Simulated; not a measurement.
# Magnons of CoPd₃

CoPd₃ in the cubic space group Pm3̄m, with a = 3.850 Å. Magnons computed with LDA, from exchange couplings between the atomic moments.

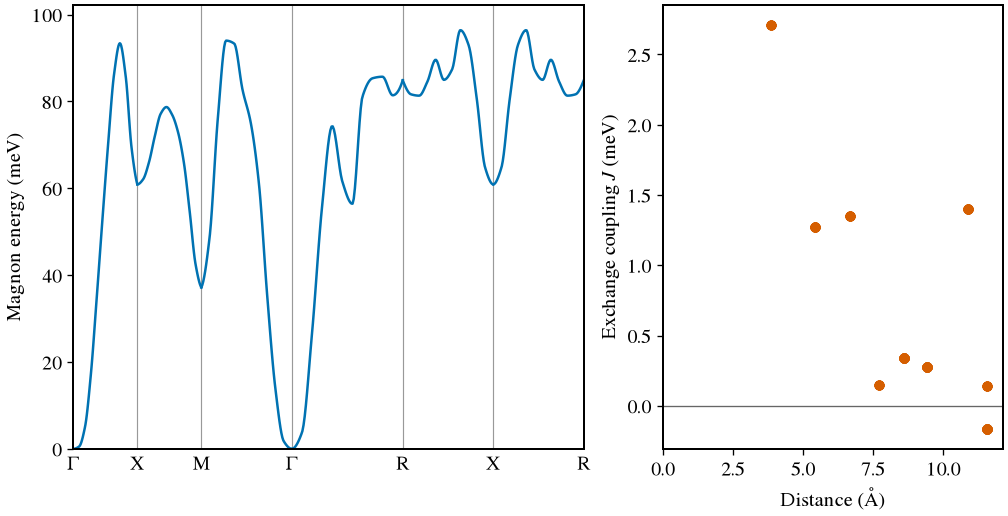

The order computed is ferromagnetic, with moments of 2.04 μB on Co and 0.35 μB on Pd. Of the magnetic orders that were compared for this material it has the lowest energy; the real crystal may still order differently. The energies reach up to 96.4 meV, between X and R, about 36 % of the way from X. From Γ towards X the energy starts as the square of the wavevector, as it should in a ferromagnet. The right-hand panel shows the strongest couplings. The largest, 2.7 meV between Co atoms 3.85 Å apart, favours parallel moments. Energies are minus the sum of J e·e′ over all pairs, each counted twice, with unit vectors e. Spin–orbit coupling, which would open a small gap at Γ, and the damping by electron–hole excitations are left out. In a metal that damping can wash out the upper part of the spectrum.

The structure is taken as given: this run doesn't tell whether it is the form that the compound takes at room conditions.

Cost of the run (SCF, exchange couplings and bands, from a saved state, LDA, spin-polarised, CoPd3, 4 atoms, k-mesh 10×10×10, cutoff 420 eV): 5.5 min of wall time on 2 threads of Arm Neoverse V2, shared host. The earlier runs whose files it reads are not counted.
